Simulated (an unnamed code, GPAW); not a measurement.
# Optical response of a layer of ZnCl2 (model structure), part 2 of 2

Aim: how much light one layer of ZnCl2 (model structure) absorbs, and at which energies. The cell was made here by substitution or stacking, whether or not such a phase is known. The cell is first relaxed with the unnamed code.

GPAW 26.7.0; DFT, PBE, plane-wave PAW (GPAW data sets), scalar-relativistic, RPA, optical limit.

So far: The structure; Relaxation.

## Step 3: Ground state

The self-consistent density comes first; it also tells whether there is a gap, which decides the occupations and the need for a Drude term.

This step: DFT, PBE, plane-wave PAW (GPAW data sets), scalar-relativistic, ground state (GPAW 26.7.0).

The cell differs from the one that the last finished run ended in (c 29.221 → 18.874 Å).

Input file gs.py:

```python
from ase import Atoms
from ase.dft.bandgap import bandgap
from gpaw import GPAW, PW, FermiDirac

atoms = Atoms(['Zn', 'Cl', 'Cl'],
              cell=[[3.601201716900, 0.004654572500, 0.000000000000],
                    [1.792593486400, 3.120863246700, 0.000000000000],
                    [0.000000000000, 0.000000000000, 18.873966840000]],
              scaled_positions=[[0.667170910000, 0.665493020000, 0.500000000000],
                                [0.999993801200, 0.998836060800, 0.572471428900],
                                [0.334348018800, 0.332149979200, 0.427528571100]],
              pbc=[True, True, False])
atoms.calc = GPAW(mode=PW(450), xc='PBE', kpts={'size': (7, 7, 1), 'gamma': True},
                  occupations=FermiDirac(0.05), maxiter=150, txt='gs.txt')
print('energy (eV)', atoms.get_potential_energy())
print('Fermi level (eV)', atoms.calc.get_fermi_level())
print('valence electrons', atoms.calc.get_number_of_electrons())
print('gap (eV)', bandgap(atoms.calc, output=None)[0])
print('direct gap (eV)', bandgap(atoms.calc, direct=True, output=None)[0])
atoms.calc.write('gs.gpw')
```

On the command line:

```console
> OMP_NUM_THREADS=1 python gs.py
```

Numbers of over 12 decimals in the logs are rounded to 6 here.

The program printed:

```text
__  _  _
 | _ |_)|_||  |
 |__||  | ||/\| - 26.7.0

Versions:
  Python: 3.12.14
  ASE:    3.29.0
  Numpy:  2.5.5
  Scipy:  1.18.1
  Libxc:  7.0.0

Input parameters:
  mode=PW(ecut=450.000000),
  kpts=MonkhorstPack(size=(7, 7, 1), gamma=True),
  maxiter=150,
  occupations=Occupations(name='fermi-dirac', width=0.05, fixmagmom=False),
  xc=XC(name='PBE')

Diagonalizing LCAO Hamiltonian
Converting LCAO to pw mode

                  Cl

             Zn

       Cl

Atoms  # Å, Bohr magnetons
|   | symbol |        x |        y |         z |    initial magnetic moments |
| 0 |     Zn | 3.595575 | 2.080018 |  9.436983 | ( 0.0000,  0.0000,  0.0000) |
| 1 |     Cl | 5.391686 | 3.121885 | 10.804807 | ( 0.0000,  0.0000,  0.0000) |
| 2 |     Cl | 1.799465 | 1.038151 |  8.069160 | ( 0.0000,  0.0000,  0.0000) |

Unit cell  # Å
| periodic |        x |        y |         z |   lengths |    angles |
|      yes | 3.601202 | 0.004655 |  0.000000 |  3.601205 | 90.000000 |
|      yes | 1.792593 | 3.120863 |  0.000000 |  3.599052 | 90.000000 |
|       no | 0.000000 | 0.000000 | 18.873967 | 18.873967 | 60.053305 |

Number of symmetries: 1
Symmetry operations  # r_c * U_cc + t_c -> r_c
|   | kind |            matrix            |
| 0 |  E   |  1, 0, 0,  0, 1, 0,  0, 0, 1 |

BZ-sampling:
  Number of BZ points: 49
  Number of IBZ points: 25

  Monkhorst-Pack size: [7, 7, 1]
  Monkhorst-Pack shift: [0, 0, 0]

K-points  # in reciprocal-cell coordinates
|     |                                coordinates |     weight |
|   0 | (  0.00000000,   0.00000000,   0.00000000) | 0.02040816 |
|   1 | (  0.00000000,   0.14285714,   0.00000000) | 0.04081633 |
|   2 | (  0.00000000,   0.28571429,   0.00000000) | 0.04081633 |
|   3 | (  0.00000000,   0.42857143,   0.00000000) | 0.04081633 |
|   4 | (  0.14285714,  -0.42857143,   0.00000000) | 0.04081633 |
|   5 | (  0.14285714,  -0.28571429,   0.00000000) | 0.04081633 |
|   6 | (  0.14285714,  -0.14285714,   0.00000000) | 0.04081633 |
|   7 | (  0.14285714,   0.00000000,   0.00000000) | 0.04081633 |
|   8 | (  0.14285714,   0.14285714,   0.00000000) | 0.04081633 |
|   9 | (  0.14285714,   0.28571429,   0.00000000) | 0.04081633 |
| ... |                                            |            |
|  24 | (  0.42857143,   0.42857143,   0.00000000) | 0.04081633 |

Plane wave coefficients: 4649
Cutoff: 450.000000 eV

Spin-components: 1 (collinear spins)
Bands:           17
Projectors:      16
Spin-degeneracy: 2
Datatype:        complex128

Parallelization:
  kpt:    1
  domain: 1
  band:   1

Density:
  Valence electrons: 26.0
  Components: 1
  Grid points: [18 18 96]
  Charge: 0.0  # |e|

Potential:
  Grid points: [18 18 96]

species:
  Zn:
    name:    Zinc
    id:
    Z:       30.0
    valence: 12
    core:    18
    charge:  0.0  # [|e|]
    compensation charges:
      type: gauss
      rc: 0.37  # [Å]
      lmax: 2
    cutoffs:
      filter: 2.14  # [Å]
      core: 2.28  # [Å]
    projectors
    | kind |    occ | energy [eV] | rcut [Å] |
    |   4s |  2.000 |      -5.977 |    1.286 |
    |   4p |  0.000 |      -1.117 |    1.270 |
    |   3d | 10.000 |     -10.142 |    1.180 |
    |    s |        |      21.234 |    1.286 |
    |    p |        |      26.095 |    1.270 |
    |    d |        |      17.070 |    1.180 |

    Using partial waves for Zn as LCAO basis

  Cl:
    name:    Chlorine
    id:
    Z:       17.0
    valence: 7
    core:    10
    charge:  0.0  # [|e|]
    compensation charges:
      type: gauss
      rc: 0.25  # [Å]
      lmax: 2
    cutoffs:
      filter: 1.40  # [Å]
      core: 1.49  # [Å]
    projectors
    | kind |    occ | energy [eV] | rcut [Å] |
    |   3s |  2.000 |     -20.689 |    0.794 |
    |   3p |  5.000 |      -8.594 |    0.794 |
    |    s |        |       6.523 |    0.794 |
    |    p |        |      18.617 |    0.794 |
    |    d |        |       0.000 |    0.794 |

    Using partial waves for Cl as LCAO basis

Reference energy: -73971.225444  # eV

eigensolver:
  PPCG
  Converge bands: occupied
  niter=2

density mixing:
  MSR1-Mixer
  Pratt-step length: 0.05
  Maximum mixing coefficient: 0.75
  Old densities: 10
  SVD Regularization: 0.005
  Good broyden scale: 1.0
  Trust region scale: 1.0
  Backstep threshold: 4.0
  History deletion threshold: 6.0
  Fourier metric: weight=20.0, sigma=0.015

occupation numbers:
  Fermi-Dirac:
    width: 0.0500  # eV

poisson solver:
  ecut: 3600.000000  # eV

xc functional:
  name: PBE with 2 nearest neighbor stencil

convergence criteria:
- Maximum [total energy] change in last 3 cyles: 0.0005 eV / valence electron
- Maximum integral of absolute [dens]ity change: 0.0001 electrons / valence electron
- Maximum integral of absolute [eigenst]ate change: 4e-08 eV^2 / valence electron
maximum number of iterations: 150

SCF iterations
|iter     |      energy | eigst |  dens |
|iter:   1||   -8.493092 | -0.00 |       |
|iter:   2||   -8.397003 | -1.20 | -1.25 |
|iter:   3||   -8.027716 | -0.90 | -1.29 |
|iter:   4||   -8.021616 | -1.59 | -1.80 |
|iter:   5||   -8.022659c| -3.15 | -2.27 |
|iter:   6||   -8.022679c| -4.04 | -3.13 |
|iter:   7||   -8.022689c| -4.67 | -3.69 |
|iter:   8||   -8.022690c| -5.58 | -4.10c|
|iter:   9||   -8.022690c| -6.34 | -5.02c|
|iter:  10||   -8.022690c| -6.93 | -5.27c|
|iter:  11||   -8.022690c| -8.14c| -5.80c|

Converged in 11 steps
Energy contributions relative to reference atoms: (reference = -73971.225444)

Energy contributions:
  Kinetic:          16.780091
  Coulomb:         -14.553951
  Zero:             -0.016793
  External:          0.000000
  Xc:              -10.232037
  Entropy:          -0.000000
  Spinorbit:         0.000000
  ----------------------------
  Free energy:      -8.022690
  Extrapolated:     -8.022690

dipole moment: (20.573441, 11.860488, 0.000021)  # |e|*Ang

Fermi level: -2.472
Eigenvalues  # (at kpt = [0.000, 0.000, 0.000])
| band index |      eig [eV] | occ [0-2] |
|          0 |       -19.138 |     2.000 |
|        ... |               |           |
|          5 |        -9.575 |     2.000 |
|          6 |        -9.575 |     2.000 |
|          7 |        -8.063 |     2.000 |
|          8 |        -5.787 |     2.000 |
|          9 |        -5.509 |     2.000 |
|         10 |        -5.506 |     2.000 |
|         11 |        -5.100 |     2.000 |
|         12 |        -5.094 |     2.000 |
|         13 |        -0.617 |     0.000 |
|         14 |         1.445 |     0.000 |
|         15 |         2.496 |     0.000 |
|         16 |         2.560 |     0.000 |

Gap: 4.468 eV
Transition (v -> c):
  (s=0, k=7, n=12, [0.14, 0.00, 0.00]) -> (s=0, k=0, n=13, [0.00, 0.00, 0.00])
Direct/indirect transitions are different
Direct gap: 4.477 eV
Transition at: (s=0, k=0, n=12, [0.00, 0.00, 0.00])
vacuum-level: 2.801  # V

--- standard output ---
energy (eV) -8.022690
Fermi level (eV) -2.472015
valence electrons 26.0
gap (eV) 4.467694
direct gap (eV) 4.476831
```

This step gave:

* energy: -8.023 eV
* Fermi energy: -2.472 eV
* gap on the k-mesh: 4.468 eV
* direct gap on the mesh: 4.477 eV
* electrons: 26

There is a gap, 4.47 eV on this mesh (points off the mesh can give less), so no carriers' term is needed.

## Step 4: Coarser mesh, 9×9×1

A change of the response mesh tests the sum over the zone.

This step: DFT, PBE, plane-wave PAW (GPAW data sets), scalar-relativistic, bands at fixed density (GPAW 26.7.0).

Input file nscf.py:

```python
from ase.dft.bandgap import bandgap
from gpaw import GPAW, FermiDirac

calc = GPAW('gs.gpw').fixed_density(kpts={'size': (9, 9, 1), 'gamma': True}, nbands=56, convergence={'bands': 50},
                                    occupations=FermiDirac(0.001), txt='nscf.txt')
print('gap (eV)', bandgap(calc, output=None)[0])
print('direct gap (eV)', bandgap(calc, direct=True, output=None)[0])
print('top band over the Fermi level (eV)', min(calc.get_eigenvalues(kpt=k)[49] for k in range(len(calc.get_ibz_k_points()))) - calc.get_fermi_level())
calc.write('full.gpw', mode='all')
```

On the command line:

```console
> OMP_NUM_THREADS=1 python nscf.py
```

The program printed:

```text
Diagonalizing LCAO Hamiltonian
Converting LCAO to pw mode
convergence criteria:
- Maximum integral of absolute [eigenst]ate change: 4e-08 eV^2 / valence electron
maximum number of iterations: 150

SCF iterations
|iter     |      energy | eigst |  dens |
|iter:   1||             | +3.69 |       |
|iter:   2||             | +2.44 |       |
|iter:   3||             | +1.99 |       |
|iter:   4||             | +1.33 |       |
|iter:   5||             | +0.81 |       |
|iter:   6||             | +0.01 |       |
|iter:   7||             | -0.58 |       |
|iter:   8||             | -1.34 |       |
|iter:   9||             | -1.92 |       |
|iter:  10||             | -2.61 |       |
|iter:  11||             | -3.13 |       |
|iter:  12||             | -3.74 |       |
|iter:  13||             | -4.15 |       |
|iter:  14||             | -4.64 |       |
|iter:  15||             | -4.99 |       |
|iter:  16||             | -5.54 |       |
|iter:  17||             | -5.87 |       |
|iter:  18||             | -6.48 |       |
|iter:  19||             | -6.85 |       |
|iter:  20||             | -7.37 |       |
|iter:  21||             | -7.79c|       |
SCF steps: 21
  __  _  _
 | _ |_)|_||  |
 |__||  | ||/\| - 26.7.0

Versions:
  Python: 3.12.14
  ASE:    3.29.0
  Numpy:  2.5.5
  Scipy:  1.18.1
  Libxc:  7.0.0

Input parameters:
  mode=PW(ecut=450.000000),
  convergence={'bands': 50},
  gpts=array([18, 18, 96]),
  kpts=MonkhorstPack(size=(9, 9, 1), gamma=True),
  maxiter=150,
  nbands=56,
  occupations=Occupations(name='fermi-dirac', width=0.001, fixmagmom=False),
  parallel={},
  xc=XC(name='PBE')

--- standard output ---
gap (eV) 4.466655
direct gap (eV) 4.476831
top band over the Fermi level (eV) 18.517422
```

Read-outs, printed or worked out from the files:

* gap on the k-mesh: 4.467 eV

## Step 5: Dielectric function on the coarser mesh, 9×9×1

The spectrum is a sum over the zone, so the mesh is the first thing to converge.

This step: DFT, PBE, plane-wave PAW (GPAW data sets), scalar-relativistic, RPA, optical limit (GPAW 26.7.0).

Input file df.py:

```python
from gpaw.response.df import DielectricFunction

df = DielectricFunction('full.gpw', frequencies={'type': 'nonlinear', 'domega0': 0.03, 'omega2': 8},
                        ecut=50,
                        eta=0.1,
                        nbands=50,
                        truncation='2D',
                        txt='df.txt')
for direction in ['x']:
    df.get_polarizability(xc='RPA', direction=direction, filename=f'df_{direction}.csv')
```

On the command line:

```console
> OMP_NUM_THREADS=1 python df.py
```

The program printed:

```text
Using integrator: PointIntegrator
NonLinearFrequencyDescriptor(from 0.000 to 37.517 eV, 426 points)
Nonperiodic BCs:  [False False  True]
Using integrator: PointIntegrator
NonLinearFrequencyDescriptor(from 0.000 to 37.517 eV, 426 points)
Nonperiodic BCs:  [False False  True]

Calculating chi0 body with:
    Ground state adapter containing:
    Number of spins: 1
    Number of kpoints: 81
    Number of irreducible kpoints: 41
    Number of completely occupied states: 13
    Number of partially occupied states: 13

    Linear response parametrization:
    q_c: [0.0, 0.0, 0.0]
    Number of frequency points: 426
    Planewave cutoff: 50.0
    Number of bands: 50
    Number of planewaves: 165
    Broadening (eta): 0.1

Integrating chi0 body.

Symmetries of q_c:
    Direct symmetries (Uq -> q): 1
    Indirect symmetries (TUq -> q): 1
In total 2 allowed symmetries.

41 groups of equivalent kpoints. 49.382716% reduction.

Integral kind: spectral function

Calculating chi0 optical extensions with:
    Ground state adapter containing:
    Number of spins: 1
    Number of kpoints: 81
    Number of irreducible kpoints: 41
    Number of completely occupied states: 13
    Number of partially occupied states: 13

    Linear response parametrization:
    Number of frequency points: 426
    Planewave cutoff: 50.0
    Number of bands: 50
    Number of planewaves: 165
    Broadening (eta): 0.1
Integrating chi0 head and wings.

Symmetries of q_c:
    Direct symmetries (Uq -> q): 1
    Indirect symmetries (TUq -> q): 1
In total 2 allowed symmetries.

41 groups of equivalent kpoints. 49.382716% reduction.

Integral kind: spectral function wings
```

Numbers from this step:

```
static polarisability along x : 1.172 Å
```

The absorbance of the free sheet, E ∥ x has structure finer than the step of the table below, so its rows give means over 1 eV, whole bins alone (the curve runs from 0 to 18.5 eV). Peaks (eV: height): 6.3: 9.88, 7.0: 10.7, 7.6: 14.2, 8.0: 14.4, 9.3: 9.48, 10.3: 10.2, 11.3: 9.14.

Sum at mesh points, not converged in k; values under the direct gap are tails of Lorentzian lines. Table of absorbance of the free sheet, E ∥ x by photon energy; means over each step:

```tsv
photon energy (eV)	absorbance of the free sheet, E ∥ x (%)
1	0.00272
2	0.0119
3	0.0356
4	0.130
5	1.95
6	5.43
7	8.88
8	10.9
9	6.60
10	7.94
11	8.23
12	7.68
13	7.18
14	5.63
15	5.28
16	4.22
17	4.20
18	3.34
```

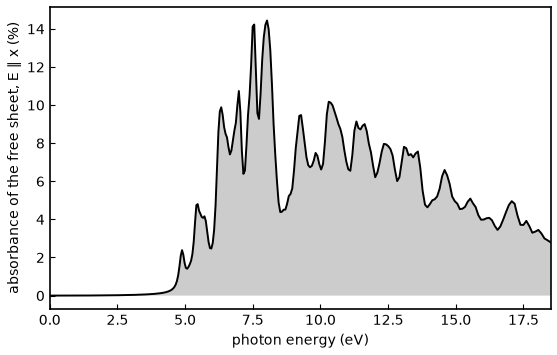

Absorbance of the free sheet, E ∥ x against photon energy.

The Im polarisability per area, E ∥ x has structure finer than the step of the table below, so its rows give means over 1 eV, whole bins alone (the curve runs from 0 to 18.5 eV). Peaks (eV: height): 5.5: 1.45, 6.3: 2.73, 7.0: 2.72, 7.5: 3.47, 8.0: 3.33, 9.2: 1.78, 10.3: 1.73.

Sum at mesh points, not converged in k; values under the direct gap are tails of Lorentzian lines. Table of Im polarisability per area, E ∥ x by photon energy; means over each step:

```tsv
photon energy (eV)	Im polarisability per area, E ∥ x (Å)
1	0.00391
2	0.00905
3	0.0183
4	0.0498
5	0.613
6	1.51
7	2.20
8	2.46
9	1.23
10	1.36
11	1.29
12	1.09
13	0.937
14	0.673
15	0.586
16	0.434
17	0.405
18	0.302
```

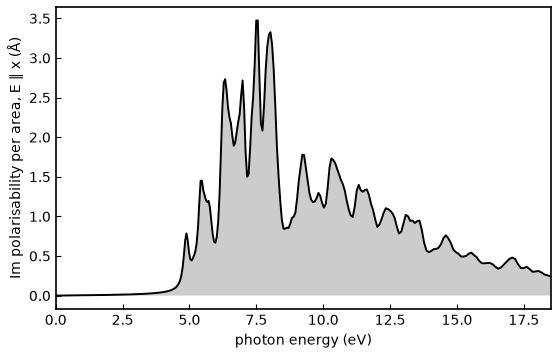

Im polarisability per area, E ∥ x, plotted against photon energy.

## Step 6: Outcome

```yaml
static_polarisability_along_x: 1.17 Å
```

What this shows: At this level (PBE, RPA) the ZnCl2 sheet has a static in-plane polarisability of 1.17 Å and absorbs 0.0 % of green light at normal incidence. On the mesh the gap is 4.47 eV and the least direct gap 4.48 eV. Excitons and phonon-assisted transitions are missing; PBE gaps are as a rule too small, which pulls the onset down and the polarisability up. The curves end at 19 eV, about where the summed bands run out. GPAW gives the polarisability directly, with the Coulomb interaction cut off across the sheet. In this version of GPAW the matrix elements of the optical limit are incomplete, which can lower ε − 1 by up to a tenth where first-row anions or d states rule, and shift it by more in d metals. The sum runs over mesh points 0.22 Å⁻¹ apart with no interpolation, so peaks are partly noise of the mesh and static values carry its error. Besides steps told in other documents, this task had 1 step that ran out of time; those not told in a step above aren't shown.

[Machine, clock and banner lines and Python warnings are left out of the logs.]

[Logs are printed without paths, hosts, clocks, repeated set-up lines and the standing remarks that a program may print on its own settings, such as how far it seeks lower states.]

[Hosts, paths, dates, database ids (printed as entryN), source tags and the programs' standing remarks are cut or masked in the printed files.]
